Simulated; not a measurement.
# Na: the cost of one run

Computed with an electronic-structure code (DFT PBEsol, scalar-relativistic, plane waves, PAW, unless a step's input says otherwise).

### Step 1. The structure to begin with

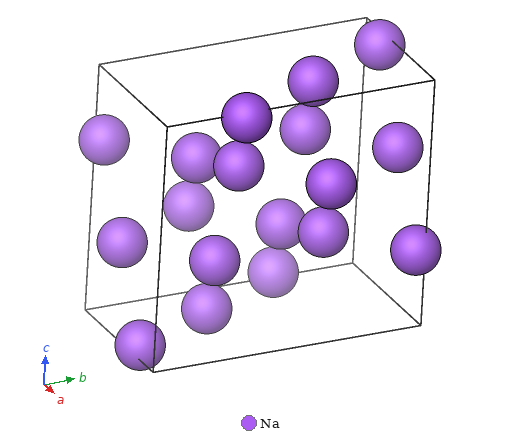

Start, viewed slightly off an axis; sodium purple.

Coordinates:

```
Na
1.0
     0.00000    6.52464    6.15400
    -5.65050   -3.26232    6.15400
     5.65050   -3.26232    6.15400
Na
18
Direct
  0.30556 0.63889 0.30556
  0.63889 0.63889 0.97222
  0.30556 0.30556 0.63889
  0.30556 0.97222 0.97222
  0.63889 0.30556 0.30556
  0.97222 0.63889 0.63889
  0.97222 0.30556 0.97222
  0.63889 0.97222 0.63889
  0.97222 0.97222 0.30556
  0.36111 0.69444 0.69444
  0.69444 0.69444 0.36111
  0.36111 0.36111 0.02778
  0.36111 0.02778 0.36111
  0.69444 0.36111 0.69444
  0.02778 0.69444 0.02778
  0.02778 0.36111 0.36111
  0.69444 0.02778 0.02778
  0.02778 0.02778 0.69444
```

The cell is taken as given, not relaxed at this level.

### Step 2. Reference: the perfect supercell

Contents of input.yaml:

```yaml
crystal:
  lattice:
    - [0.0, 6.52463712, 6.154]
    - [-5.6505014964, -3.26231856, 6.154]
    - [5.6505014964, -3.26231856, 6.154]
  atoms:
    - { symbol: Na, position: [0.3055555556, 0.6388888889, 0.3055555556] }
    - { symbol: Na, position: [0.6388888889, 0.6388888889, 0.9722222222] }
    - { symbol: Na, position: [0.3055555556, 0.3055555556, 0.6388888889] }
    - { symbol: Na, position: [0.3055555556, 0.9722222222, 0.9722222222] }
    - { symbol: Na, position: [0.6388888889, 0.3055555556, 0.3055555556] }
    - { symbol: Na, position: [0.9722222222, 0.6388888889, 0.6388888889] }
    - { symbol: Na, position: [0.9722222222, 0.3055555556, 0.9722222222] }
    - { symbol: Na, position: [0.6388888889, 0.9722222222, 0.6388888889] }
    - { symbol: Na, position: [0.9722222222, 0.9722222222, 0.3055555556] }
    - { symbol: Na, position: [0.3611111111, 0.6944444444, 0.6944444444] }
    - { symbol: Na, position: [0.6944444444, 0.6944444444, 0.3611111111] }
    - { symbol: Na, position: [0.3611111111, 0.3611111111, 0.0277777778] }
    - { symbol: Na, position: [0.3611111111, 0.0277777778, 0.3611111111] }
    - { symbol: Na, position: [0.6944444444, 0.3611111111, 0.6944444444] }
    - { symbol: Na, position: [0.0277777778, 0.6944444444, 0.0277777778] }
    - { symbol: Na, position: [0.0277777778, 0.3611111111, 0.3611111111] }
    - { symbol: Na, position: [0.6944444444, 0.0277777778, 0.0277777778] }
    - { symbol: Na, position: [0.0277777778, 0.0277777778, 0.6944444444] }
  symmetry: { detect: false }
basis:
  ecutwfc: 420
kpoints:
  mp_grid: { grid: [2, 2, 2], shift: [0.5, 0.5, 0.5] }
hamiltonian:
  xc: pbesol
scf:
  occupations: { method: gaussian, width: 0.1 }
output:
  forces: true
  stress: true
  eigenvalues: true
```

Started as:

```
$ dft run input.yaml --threads 4 --pin off --max-ram 5120MiB --backend cpu --events-out ev --progress --plain --runs-dir out
```

Q: Estimate wall time and peak memory on 4 threads of Arm Neoverse V1, shared host.

About 7.4 s, with a peak of 1.3 GiB.
